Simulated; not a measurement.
# AlGaN2: two normal modes frozen in, part 2 of 2

How does the energy of AlGaN2 (P3m1, No. 156; 4 atoms in the cell) change over two coordinates at once? A grid of runs gives the map.

DFT PBEsol, scalar-relativistic, plane waves, PAW.

## Step 11: Grid point (−0.097 Å, 0.000 Å)

The input, input.yaml:

```yaml
crystal:
  lattice:
    - [3.1466088224, 0.0, 0.0]
    - [-1.5733044112, 2.7250431759, 0.0]
    - [0.0, 0.0, 5.096396153]
  atoms:
    - { symbol: Al, position: [-0.0308268379, 0.0, 0.999525953] }
    - { symbol: Ga, position: [0.6822733555, 0.3333333333, 0.4972083639] }
    - { symbol: "N", position: [0.6376847205, 0.3333333333, 0.1125411865] }
    - { symbol: "N", position: [0.0106775517, 0.0, 0.6271245066] }
basis:
  ecutwfc: 520.0
kpoints:
  mp_grid: { grid: [9, 9, 6] }
hamiltonian:
  xc: pbesol
  pseudopotentials: { kind: paw, paw: { folder: soft_1 } }
scf:
  occupations: { method: gaussian, width: 0.05 }
output:
  forces: true
  stress: true
  eigenvalues: true
```

Run with:

```
$ dft run input.yaml --threads 1 --pin off --max-ram 2048MiB --backend cpu --events-out ev --progress --plain --runs-dir out
```

The log of the run, shortened:

```text
Warning: <dir> the record states the generating functional pbe (its physics header spells it `PBE`), which answers neither for hamiltonian.xc's functional nor for the pbesol family's — results may be inconsistent (PPs are generated against a specific XC)
[...]
Warning: RAYON_NUM_THREADS=1 ignored (pool sized by the plan → 1); use --threads N
[...]
Pseudopotentials: kind: paw
Pseudopotential: Al, paw, valence charge 3, recommended cutoff 420 eV (normal), <dir>
Pseudopotential: Ga, paw, valence charge 13, recommended cutoff 420 eV (normal), <dir>
[...]
  atom   2  Ga    -0.41360503     0.02059118    -0.03813667
  atom   3  N      0.15628366     0.00749055     0.02909485
  atom   4  N     -0.05857503    -0.01067308     0.03352789
[...]
--- Stress (GPa, compression-positive) ---
       -0.331624      -0.002206       0.464732
       -0.002185       0.027139      -0.006233
        0.464742      -0.006277      -0.143964
  P = ⅓ Tr σ = -0.1495 GPa (-1.495 kbar)
--- Band table (eV; the first three rows and the last of 244) ---
  k-point 0: bands = ["-7.2384", "-5.9461", "-4.7780", "-4.7771", "-4.5097", "-4.5015", "-3.6999", "1.7688", "7.3030", "7.3101", "8.2958", "8.3373", "8.4837", "11.2049", "13.8535", "17.9421", "18.5907"]
[...]
```

Wall time 19 s (1 thread of AMD EPYC 7R43 (Zen 3), shared host); peak memory 0.59 GiB.

Energy on the map's scale: 34 meV.

## Step 12: Grid point (0.000 Å, −0.042 Å)

The input, input.yaml:

```yaml
crystal:
  lattice:
    - [3.1466088224, 0.0, 0.0]
    - [-1.5733044112, 2.7250431759, 0.0]
    - [0.0, 0.0, 5.096396153]
  atoms:
    - { symbol: Al, position: [0.0003599212, 0.0, 0.999525953] }
    - { symbol: Ga, position: [0.6690574859, 0.3333333333, 0.4972083639] }
    - { symbol: "N", position: [0.6674202156, 0.3333333333, 0.1125411865] }
    - { symbol: "N", position: [-0.013347703, 0.0, 0.6271245066] }
basis:
  ecutwfc: 520.0
kpoints:
  mp_grid: { grid: [9, 9, 6] }
hamiltonian:
  xc: pbesol
  pseudopotentials: { kind: paw, paw: { folder: soft_1 } }
scf:
  occupations: { method: gaussian, width: 0.05 }
output:
  forces: true
  stress: true
  eigenvalues: true
```

Run with:

```
$ dft run input.yaml --threads 1 --pin off --max-ram 2048MiB --backend cpu --events-out ev --progress --plain --runs-dir out
```

The log of the run, shortened:

```text
[...]
SCF converged after 8 iterations
Free energy (F): -5028.771722 eV
[...]
E sigma→0 (E₀):  -5028.771722 eV
Fermi energy:    9.846245 eV
[...]
--- Forces (eV/Å), atoms counted from 1 ---
  atom   1  Al    -0.03570858     0.00022457    -0.00417436
  atom   2  Ga    -0.61190569     0.05805209    -0.03340141
  atom   3  N     -0.03867085     0.00182162    -0.00196962
  atom   4  N      0.68628347    -0.06009826     0.03958663
[...]
--- Stress (GPa, compression-positive) ---
        0.273174      -1.876226       1.081417
       -1.876232       0.106061      -0.130340
        1.081413      -0.130386       0.065351
  P = ⅓ Tr σ = 0.1482 GPa (1.482 kbar)
--- Band table (eV; the first three rows and the last of 244) ---
  k-point 0: bands = ["-7.2458", "-5.9607", "-4.7853", "-4.7635", "-4.5033", "-4.4995", "-3.6888", "1.7583", "7.2523", "7.3336", "8.2804", "8.3601", "8.4695", "11.2229", "13.8563", "18.0213", "18.8366"]
[...]
```

Run time: 19 s. Hardware: 1 thread of AMD EPYC 7R43 (Zen 3), shared host; peak memory 0.58 GiB.

Energy on the map's scale: 17 meV.

## Step 13: Variant: xc_grid 3, mp_grid.grid [7, 7, 5], occupations.method tetrahedron, ecutwfc left out, width left out

Edit input.yaml of step 12 so:

```diff
@@ -11,5 +11,5 @@
 basis:
-  ecutwfc: 520.0
+  xc_grid: 3
 kpoints:
-  mp_grid: { grid: [9, 9, 6] }
+  mp_grid: { grid: [7, 7, 5] }
 hamiltonian:
@@ -18,6 +18,6 @@
 scf:
-  occupations: { method: gaussian, width: 0.05 }
+  occupations: { method: tetrahedron }
 output:
   forces: true
+  eigenvalues: true
   stress: true
-  eigenvalues: true
```

Run with:

```
$ dft run input.yaml --threads 1 --pin off --max-ram 2048MiB --backend cpu --events-out ev --progress --plain --runs-dir out
```

The log of the run:

```text
Warning: output.forces, output.stress, relax.cell or npt_langevin: where a Kohn–Sham band that disperses or a degenerate level is filled in part under the method tetrahedron, the forces or the stress that this run publishes need not agree with its energy (scf.occupations.method in the input reference, under Limitations); prefer a smearing scheme for the forces or the stress
Warning: <dir> the record states the generating functional pbe (its physics header spells it `PBE`), which answers neither for hamiltonian.xc's functional nor for the pbesol family's — results may be inconsistent (PPs are generated against a specific XC)
Warning: <dir> the record states the generating functional pbe (its physics header spells it `PBE`), which answers neither for hamiltonian.xc's functional nor for the pbesol family's — results may be inconsistent (PPs are generated against a specific XC)
Warning: <dir> the record states the generating functional pbe (its physics header spells it `PBE`), which answers neither for hamiltonian.xc's functional nor for the pbesol family's — results may be inconsistent (PPs are generated against a specific XC)
Warning: RAYON_NUM_THREADS=1 ignored (pool sized by the plan → 1); use --threads N
Engine: dft, x86_64-unknown-linux-gnu
Pseudopotentials: kind: paw
Pseudopotential: Al, paw, valence charge 3, recommended cutoff 420 eV (normal), <dir>
Pseudopotential: Ga, paw, valence charge 13, recommended cutoff 420 eV (normal), <dir>
Pseudopotential: N, paw, valence charge 5, recommended cutoff 420 eV (normal), <dir>
Functional definition: PBEsol
  exchange = pbesol_x
  correlation = pbesol_c
Crystal: 4 atoms, lattice volume = 43.700 Å³
Basis set: ecut = 420 eV, 845 PW (Γ), exchange–correlation on 72×72×108 points (27 copies of the dense FFT grid, shifted against one another)
Bands: 17, of which v1, the nominal top of the filled ones, is band 13 counted from 1 (12 counted from 0)
Symmetry: 1 space group operations
Space group: P1 (ITA 1), of the structure as read, at distance tolerance 3.5e-5 Å
k-points: 123 of 245 (time reversal used)
Non-local potential: Al, projectors of the file, l = 0: 2, l = 1: 2, l = 2: 1
Non-local potential: Ga, projectors of the file, l = 0: 2, l = 1: 2, l = 2: 3, l = 3: 1
Non-local potential: N, projectors of the file, l = 0: 2, l = 1: 2, l = 2: 1
PAW form: soft (Blöchl's): semilocal exchange-correlation on the pseudo side does not see the compensation charge
PAW frozen core: Al, regenerated for the run's functional, and the local potential with it (the file was generated under x = pbe(κ = 0.804, μ = 0.2195149727645171), c = pbe(β = 0.06672455060314922))
PAW frozen core: Ga, regenerated for the run's functional, and the local potential with it (the file was generated under x = pbe(κ = 0.804, μ = 0.2195149727645171), c = pbe(β = 0.06672455060314922))
PAW frozen core: N, regenerated for the run's functional, and the local potential with it (the file was generated under x = pbe(κ = 0.804, μ = 0.2195149727645171), c = pbe(β = 0.06672455060314922))
PAW one-centre angular grid: Al, 110 points (default); XC on 64 Gauss nodes
PAW one-centre angular grid: Ga, 590 points (default); XC on 64 Gauss nodes
PAW one-centre angular grid: N, 110 points (default); XC on 64 Gauss nodes
Initial density: superposition of atomic densities (chi_scale 0.1, normalization cell, long waves kept (reshape's long-wave potential 0.13 eV rms))
Initial wavefunctions: pseudopotential atomic-orbital guess
Functional: x = pbesol(κ = 0.804, μ = 0.12345679012345678), c = pbesol(β = 0.046)
SCF iter   1: F=—  HF=-5030.625605 eV  |F-HF|=—  |Δ(HF+E_count)|=         —  Δρ=1.19e-1  dr2=6.04e0  ethr=3.10e-3  ⟨swp⟩=5.2  Hψ=10279  notcnv=0
preconditioner: auto → none  [insulator: Δε(μ)=3.722 eV  Ē_g=16.421 eV  n_scr=10 (ndim 8)  ℏωp=28.6 eV  f_vac=0.000  ε∞_Penn≈4.0]
SCF iter   2: F=—  HF=-5029.067330 eV  |F-HF|=—  |Δ(HF+E_count)|=    1.56e0  Δρ=6.33e-2  dr2=1.02e0  ethr=3.10e-3  ⟨swp⟩=3.0  Hψ=5630  notcnv=0
SCF iter   3: F=—  HF=-5028.792416 eV  |F-HF|=—  |Δ(HF+E_count)|=   2.75e-1  Δρ=2.07e-2  dr2=9.81e-2  ethr=3.10e-3  ⟨swp⟩=2.2  Hψ=3707  notcnv=0
SCF iter   4: F=—  HF=-5028.771870 eV  |F-HF|=—  |Δ(HF+E_count)|=   2.05e-2  Δρ=6.65e-3  dr2=1.56e-2  ethr=3.77e-4  ⟨swp⟩=2.0  Hψ=4465  notcnv=0
SCF iter   5: F=—  HF=-5028.764715 eV  |F-HF|=—  |Δ(HF+E_count)|=   7.15e-3  Δρ=7.02e-4  dr2=9.75e-5  ethr=5.98e-5  ⟨swp⟩=2.2  Hψ=4161  notcnv=0
SCF iter   6: F=—  HF=-5028.764783 eV  |F-HF|=—  |Δ(HF+E_count)|=   6.83e-5  Δρ=4.41e-4  dr2=8.90e-5  ethr=3.75e-7  ⟨swp⟩=2.3  Hψ=4232  notcnv=0
SCF iter   7: F=—  HF=-5028.764708 eV  |F-HF|=—  |Δ(HF+E_count)|=   7.50e-5  Δρ=1.64e-4  dr2=1.17e-5  ethr=3.42e-7  ⟨swp⟩=2.8  Hψ=3879  notcnv=0
SCF iter   8: F=—  HF=-5028.764706 eV  |F-HF|=—  |Δ(HF+E_count)|=   2.13e-6  Δρ=4.23e-5  dr2=6.49e-7  ethr=4.52e-8  ⟨swp⟩=2.3  Hψ=3326  notcnv=0
SCF iter   9: F=-5028.764706 eV  HF=-5028.764706 eV  |F-HF|=1.00e-8  |Δ(HF+E_count)|=   9.43e-8  Δρ=1.22e-5  dr2=2.99e-8  ethr=3.85e-10  ⟨swp⟩=4.0  Hψ=7315  notcnv=0
SCF 1 converged in 9 iterations: F = -5028.764706 eV  dr2 = 2.99e-8
SCF converged after 9 iterations
Stability not checked: this state was not tested for a lower state beside it, because cold or Methfessel-Paxton smearing, or corrected tetrahedra, fill the levels in a way that the test cannot read (fill_not_monotonic; see scf.lower_state_search)
Free energy (F): -5028.764706 eV
Harris-Foulkes:  -5028.764706 eV  (|F-HF|=1.00e-8)
Internal energy: -5028.764706 eV  (E = F + TS)
E sigma→0 (E₀):  -5028.764706 eV
Fermi energy:    8.470790 eV
--- Per-component energies (eV) ---
  E_band       = -1.180284
  E_kinetic    = 396.434647
  E_local      = -2011.682530  (includes V_loc(G=0)·N_el)
  E_nonlocal   = -8.893942
  E_hartree    = 1160.178556
  E_xc         = -219.312896
  E_vxc        = -237.184776  (∫ρ·V_xc dr)
  E_paw        = -2660.607232  (= ΣΔE_a)
  E_vpaw       = -460.212914  (= ΣTr[D̂ρ^β])
  E_aug_tail   = 0.001564  (compensation charges beyond the density's cutoff)
  E_ewald      = -1685.821190
  E_core_change = 0.938316  (= ΣΔE_core)
  E_smearing   = -0.000000  (= −TS)
  E_closure    = 0.000000  (closes the sum)
  Σ components = -5028.764706   (vs F -5028.764706, Δ=0.00e0)
--- Forces (eV/Å), atoms counted from 1 ---
  atom   1  Al    -0.03579036     0.00022372    -0.00420464
  atom   2  Ga    -0.61183500     0.05800764    -0.03322022
  atom   3  N     -0.03854059     0.00181626    -0.00296571
  atom   4  N      0.68617073    -0.06004827     0.04041820
  max |Σ_I F_I| component: 2.76e-5 eV/Å
--- Stress (GPa, compression-positive) ---
        0.278115      -1.874573       1.080895
       -1.874579       0.111208      -0.130186
        1.080892      -0.130233       0.055642
  P = ⅓ Tr σ = 0.1483 GPa (1.483 kbar)
--- Band table (eV; the first three rows and the last of 123) ---
  k-point 0: bands = ["-7.2453", "-5.9596", "-4.7825", "-4.7608", "-4.5005", "-4.4967", "-3.6870", "1.7587", "7.2529", "7.3342", "8.2816", "8.3613", "8.4708", "11.2229", "13.8564", "18.0217", "18.8371"]
  k-point 1: bands = ["-7.1219", "-6.0171", "-4.7825", "-4.7607", "-4.5009", "-4.4972", "-3.9613", "2.3584", "7.3190", "7.3808", "7.3978", "8.2742", "8.4149", "11.9659", "13.9426", "17.7814", "18.7821"]
  k-point 2: bands = ["-6.8341", "-6.1964", "-4.7822", "-4.7603", "-4.5017", "-4.4979", "-4.3570", "3.7104", "5.7971", "7.4616", "7.4794", "8.1206", "8.3172", "13.0318", "14.0097", "17.3840", "18.0854"]
  k-point 122: bands = ["-6.2751", "-5.5302", "-4.6669", "-4.6105", "-4.5007", "-4.1528", "-3.2103", "2.8895", "3.7638", "4.9039", "5.6058", "6.8206", "7.3226", "13.8764", "14.9498", "15.8100", "17.6866"]
```

It took 9.5 s on 1 thread of AMD EPYC 7R43 (Zen 3), shared host; peak memory 0.45 GiB.

```csv
run,ending,energy change,pressure (GPa),gap (eV),force (eV/Å),cycles,time
step 12,converged,0,0.1,2.75,0.69,8,19 s
variant,converged,+1.8 meV/atom (σ→0),0.1,2.75,0.69,9,9.5 s
```

Changing the numerical grids, k-point mesh, smearing and cutoff moves the energy by +1.8 meV/atom (σ→0 values). More than one kind of setting changed, and this run alone doesn't tell their shares apart. Cost: 9 SCF cycles against 8, 9.5 s against 19 s.

## Step 14: Grid point (0.000 Å, −0.126 Å)

The input, input.yaml:

```yaml
crystal:
  lattice:
    - [3.1466088224, 0.0, 0.0]
    - [-1.5733044112, 2.7250431759, 0.0]
    - [0.0, 0.0, 5.096396153]
  atoms:
    - { symbol: Al, position: [0.0010797636, 0.0, 0.999525953] }
    - { symbol: Ga, position: [0.6738391244, 0.3333333333, 0.4972083639] }
    - { symbol: "N", position: [0.6689273133, 0.3333333333, 0.1125411865] }
    - { symbol: "N", position: [-0.040043109, 0.0, 0.6271245066] }
basis:
  ecutwfc: 520.0
kpoints:
  mp_grid: { grid: [9, 9, 6] }
hamiltonian:
  xc: pbesol
  pseudopotentials: { kind: paw, paw: { folder: soft_1 } }
scf:
  occupations: { method: gaussian, width: 0.05 }
output:
  forces: true
  stress: true
  eigenvalues: true
  write_density: true
  write_potential: true
  elf: true
  volumetric_format: npy
```

Run with:

```
$ dft run input.yaml --threads 1 --pin off --max-ram 2048MiB --backend cpu --events-out ev --progress --plain --runs-dir out
```

The log of the run, shortened:

```text
[...]
SCF converged after 8 iterations
Free energy (F): -5028.635182 eV
[...]
E sigma→0 (E₀):  -5028.635182 eV
Fermi energy:    9.910700 eV
[...]
--- Forces (eV/Å), atoms counted from 1 ---
  atom   1  Al    -0.10885292     0.00181790    -0.05172233
  atom   2  Ga    -1.90243311     0.53030351    -0.32624556
  atom   3  N     -0.11752492     0.01646718     0.00392520
  atom   4  N      2.12880664    -0.54858877     0.37408779
[...]
--- Stress (GPa, compression-positive) ---
        2.489436      -5.835009       3.405303
       -5.835025       1.046780      -1.195858
        3.405293      -1.195902       0.537538
  P = ⅓ Tr σ = 1.3579 GPa (13.579 kbar)
--- Band table (eV; the first three rows and the last of 244) ---
  k-point 0: bands = ["-7.2914", "-6.0051", "-4.8227", "-4.7610", "-4.5308", "-4.5209", "-3.6733", "1.7571", "7.1475", "7.3895", "8.1787", "8.3648", "8.6067", "11.2147", "13.8598", "17.9561", "18.8093"]
[...]
```

Run time: 31 s. Hardware: 1 thread of AMD EPYC 7R43 (Zen 3), shared host; peak memory 0.58 GiB.

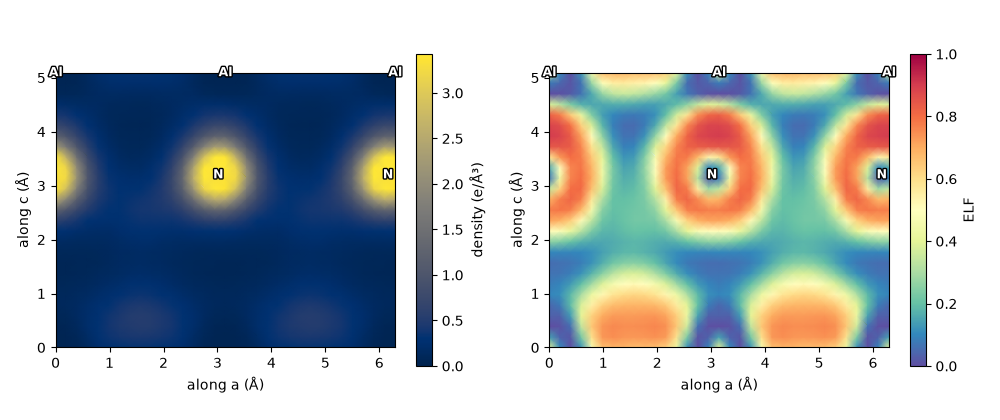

Density (left) and ELF (right) in a lattice plane of the grid's cell (edges 3.15 and 5.10 Å, at 0.000 of the third edge), which holds Al and N. Only atoms in the plane are labelled. Both are smooth fields of the valence electrons: close to the nuclei they are not physical.

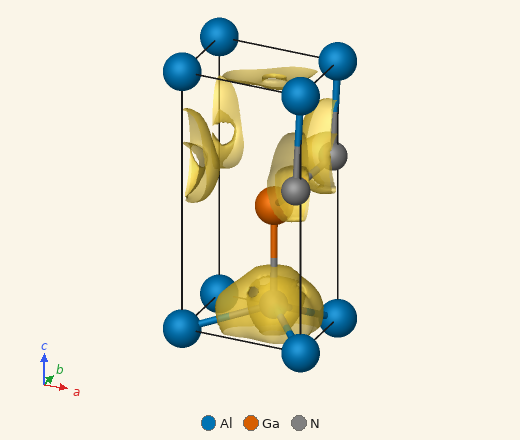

Surface of ELF = 0.78, drawn in one cell.

The highest ELF values outside the cores: 0.90 on the N–Al line, 0.7 Å from N; 0.84 in the shell around N, 0.7 Å from N; 0.84 on the N–Ga line, 0.6 Å from N.

On the map this point reads 153 meV.

## Step 15: The run at (0.000 Å, −0.084 Å)

The input, input.yaml:

```yaml
crystal:
  lattice:
    - [3.1466088224, 0.0, 0.0]
    - [-1.5733044112, 2.7250431759, 0.0]
    - [0.0, 0.0, 5.096396153]
  atoms:
    - { symbol: Al, position: [0.0007198424, 0.0, 0.999525953] }
    - { symbol: Ga, position: [0.6714483051, 0.3333333333, 0.4972083639] }
    - { symbol: "N", position: [0.6681737644, 0.3333333333, 0.1125411865] }
    - { symbol: "N", position: [-0.026695406, 0.0, 0.6271245066] }
basis:
  ecutwfc: 520.0
kpoints:
  mp_grid: { grid: [9, 9, 6] }
hamiltonian:
  xc: pbesol
  pseudopotentials: { kind: paw, paw: { folder: soft_1 } }
scf:
  occupations: { method: gaussian, width: 0.05 }
output:
  forces: true
  stress: true
  eigenvalues: true
```

Run with:

```
$ dft run input.yaml --threads 1 --pin off --max-ram 2048MiB --backend cpu --events-out ev --progress --plain --runs-dir out
```

The log of the run, shortened:

```text
[...]
SCF converged after 8 iterations
Free energy (F): -5028.721058 eV
[...]
E sigma→0 (E₀):  -5028.721058 eV
Fermi energy:    9.879248 eV
[...]
--- Forces (eV/Å), atoms counted from 1 ---
  atom   1  Al    -0.07186090     0.00086004    -0.02221002
  atom   2  Ga    -1.24055219     0.23353002    -0.14175965
  atom   3  N     -0.07772451     0.00730106     0.00027163
  atom   4  N      1.39013455    -0.24169114     0.16373917
[...]
--- Stress (GPa, compression-positive) ---
        1.108182      -3.804146       2.203193
       -3.804157       0.449841      -0.525184
        2.203185      -0.525230       0.236832
  P = ⅓ Tr σ = 0.5983 GPa (5.983 kbar)
--- Band table (eV; the first three rows and the last of 244) ---
  k-point 0: bands = ["-7.2626", "-5.9777", "-4.8022", "-4.7596", "-4.5141", "-4.5070", "-3.6829", "1.7578", "7.2024", "7.3647", "8.2342", "8.3527", "8.5387", "11.2198", "13.8576", "17.9956", "18.8224"]
[...]
```

It took 18 s on 1 thread of AMD EPYC 7R43 (Zen 3), shared host; peak memory 0.59 GiB.

That is 67 meV from the zero.

## Step 16: All points together

25 points were computed, 24 more follow by symmetry. Energies in meV, from the relaxed high-symmetry cell:

| amplitude of mode 7 (562 cm⁻¹), largest displacement (Å) ↓, amplitude of mode 4 (181 cm⁻¹), largest displacement (Å) → | −0.291 | −0.194 | −0.097 | 0.000 | 0.097 | 0.194 | 0.291 |
| --- | --- | --- | --- | --- | --- | --- | --- |
| 0.126 | 462 | 290 | 187 | 153 | 188 | 290 | 461 |
| 0.084 | 375 | 203 | 101 | 67 | 101 | 203 | 372 |
| 0.042 | 323 | 152 | 50 | 17 | 50 | 151 | 321 |
| 0.000 | 305 | 135 | 34 | 0 | 34 | 135 | 305 |
| −0.042 | 321 | 151 | 50 | 17 | 50 | 152 | 323 |
| −0.084 | 372 | 203 | 101 | 67 | 101 | 203 | 375 |
| −0.126 | 461 | 290 | 188 | 153 | 187 | 290 | 462 |

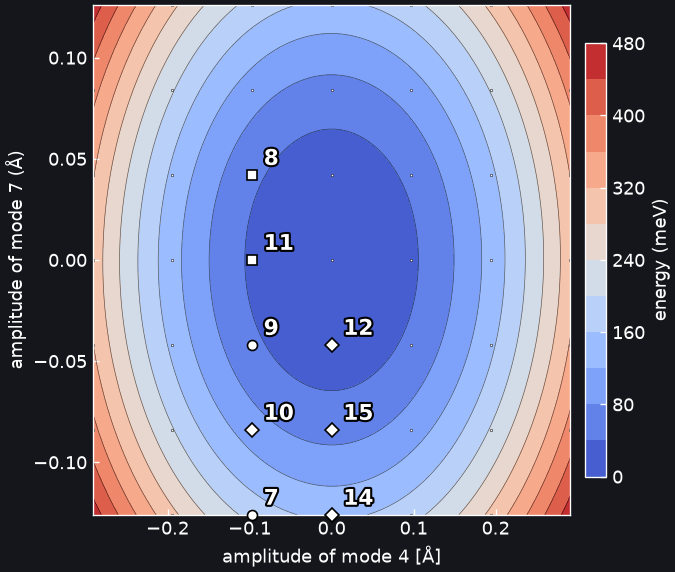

The map; numbers mark the steps of this session that print a point's run. The picture shows filled contours, dots at the grid points. Between grid points the surface is interpolated.

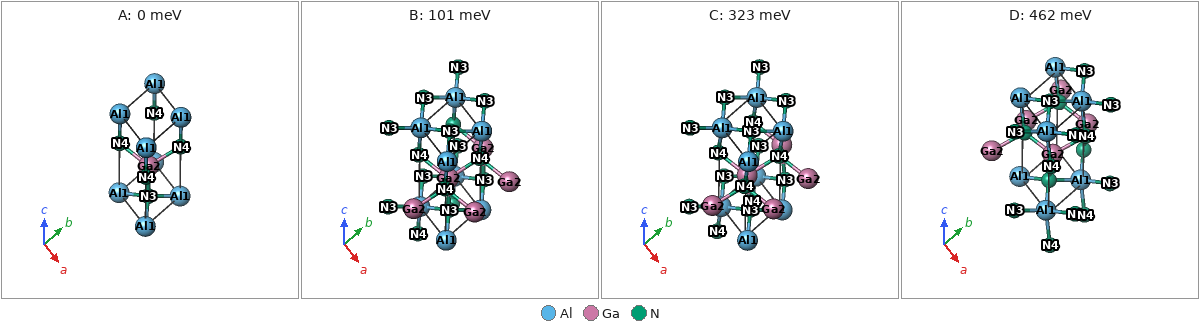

Structures on the grid, at one scale: A at (0.000 Å, 0.000 Å); B at (0.097 Å, −0.084 Å); C at (0.291 Å, −0.042 Å); D at (−0.291 Å, 0.126 Å).

On the same grid, largest force on an atom (eV/Å):

| amplitude of mode 7 (562 cm⁻¹), largest displacement (Å) ↓, amplitude of mode 4 (181 cm⁻¹), largest displacement (Å) → | −0.291 | −0.194 | −0.097 | 0.000 | 0.097 | 0.194 | 0.291 |
| --- | --- | --- | --- | --- | --- | --- | --- |
| 0.126 | 2.42 | 2.34 | 2.27 | 2.23 | 2.46 | 2.96 | 3.49 |
| 0.084 | 1.66 | 1.56 | 1.48 | 1.42 | 1.71 | 2.18 | 2.67 |
| 0.042 | 1.02 | 0.83 | 0.75 | 0.69 | 1.04 | 1.48 | 1.95 |
| 0.000 | 1.30 | 0.85 | 0.42 | 0.00 | 0.42 | 0.85 | 1.30 |
| −0.042 | 1.95 | 1.48 | 1.04 | 0.69 | 0.75 | 0.83 | 1.02 |
| −0.084 | 2.67 | 2.18 | 1.71 | 1.42 | 1.48 | 1.56 | 1.66 |
| −0.126 | 3.49 | 2.96 | 2.46 | 2.23 | 2.27 | 2.34 | 2.42 |

## Step 17: Results

The summary covers parts 1 to 2.

| quantity | value |
| --- | --- |
| relaxed cell | a = 3.147 Å, b = 3.147 Å, c = 5.096 Å, α = 90.00°, β = 90.00°, γ = 120.00° |
| space group (0.01 Å) | P3m1 (No. 156) |
| volume | 10.92 Å³/atom |
| lowest point | (0.000 Å, 0.000 Å), 0 meV |
| highest computed point | (−0.291 Å, 0.126 Å), 462 meV above the lowest |
| modes | 12 from 0 to 698 cm⁻¹ |
| largest force on an atom (eV/Å) | 0.00 at (0.000 Å, 0.000 Å) to 3.49 at (−0.291 Å, −0.126 Å); 0.00 at the lowest point |
| time for all points | 8.7 min on 1 thread, shared host |
| step 13, run with xc_grid 3, mp_grid.grid [7, 7, 5], occupations.method tetrahedron, ecutwfc left out, width left out (against step 12) | +1.8 meV/atom |

What this shows: Relaxation left the volume within 0.5 % of the start. The cell is stable against its own zone-centre modes, which says nothing of other wave vectors. The lowest computed point is at (0.000 Å, 0.000 Å), which is the relaxed high-symmetry cell itself. No other kind of well shows on this grid. The highest computed point, (−0.291 Å, 0.126 Å), lies 462 meV above the lowest. Round the minimum the two coordinates are nearly uncoupled. With the other coordinates free, the energies away from the reference would be the same or lower.
